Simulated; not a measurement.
In doubt: masses and optical values from hybrid runs of this build are listed as unsure (in some of the runs), which bears on the screening that GW takes from such a start.

System: HfS2 (P-3m1).

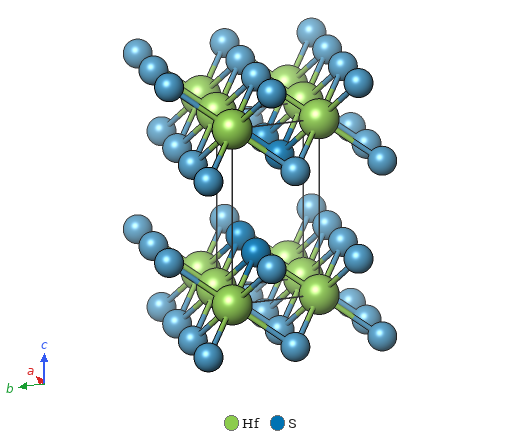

The structure (hafnium green, sulfur blue). 2×1×1 cells are drawn. Some periodic images of atoms are drawn too.

It takes space group P-3m1 (No. 164, trigonal). Conventional cell: a = 3.635 Å, b = 3.635 Å, c = 5.850 Å, α = 90.00°, β = 90.00°, γ = 120.00°. Hf has 6 S at 2.55 Å nearest. Nearest to S lie 3 Hf at 2.55 Å. Farther neighbours and most contacts between anions are not listed.

```cif
data_structure
_symmetry_space_group_name_H-M 'P 1'
_symmetry_Int_Tables_number 1
_cell_length_a 3.6350
_cell_length_b 3.6350
_cell_length_c 5.8500
_cell_angle_alpha 90.000
_cell_angle_beta 90.000
_cell_angle_gamma 120.000
_cell_volume 66.94
loop_
_atom_site_label
_atom_site_type_symbol
_atom_site_fract_x
_atom_site_fract_y
_atom_site_fract_z
_atom_site_occupancy
Hf1 Hf 0.00000 0.00000 0.00000 1
S2 S 0.66667 0.33333 0.75306 1
S3 S 0.33333 0.66667 0.24694 1
```

Geometry: measured lattice cell, ions relaxed with PBE; the structure entry is the Materials Project's. The runs that relaxed it are not among those shown. Spin-orbit coupling is left out unless a run names it.

Gaps computed with an electronic-structure code without a self-energy: HSE06 1.81 eV, PBE0 2.50 eV and LDA 0.83 eV.

Q: Estimate the G0W0@HSE06 gap with 6×6×4 mesh, 199 empty bands, screening to 120 eV, PAW set soft_1 files.

About 2.22 eV: on its mesh the run moves the gap from 1.82 eV by +0.41 eV. Among the scalar-relativistic levels given, PBE0 is nearest (+0.28 eV). Bands and cutoff are finite, so the gap is not at the basis limit. The miss can reach some tenths of an eV and take either sign; the mesh is an error of its own. The many-body steps are scalar-relativistic: spin-orbit coupling is not in them.

Wall times in the study that this comes from, which may hold more runs than are used here (HfS2, 3 atoms, cutoff 420 eV), all on 1 × NVIDIA H100 80GB HBM3 (shared by up to 6 runs) with 3 threads of AMD EPYC 7R13 (Zen 3), shared host:

| run | level | k-mesh | empty bands | screening cutoff | frequencies | wall time |
| --- | --- | --- | --- | --- | --- | --- |
| SCF and bands | HSE06 | 6×6×4 | – | – | – | 21 s |
| G0W0 | HSE06 | 6×6×4 | 199 | 120 eV | contour deformation | 73 s |
| SCF and bands | PBE0 | 6×6×4 | – | – | – | 26 s |
| SCF and bands | LDA | 12×12×4 | – | – | – | 7.8 s |

[Paths, hosts, dates, memory and timing lines, banners, echoed tables and standing remarks are left out of the program output.]

[Logs are printed without paths, hosts, clocks, repeated set-up lines and the standing remarks that a program may print on its own settings, such as how far it seeks lower states.]

[Runs of the session that timed out or met a known fault of the program may be left out.]

[Cells called generated may have been cut or substituted from an entry of the Crystallography Open Database or the Materials Project.]

[Hosts, paths, dates, database ids (printed as entryN), source tags and the programs' standing remarks are cut or masked in the printed files.]
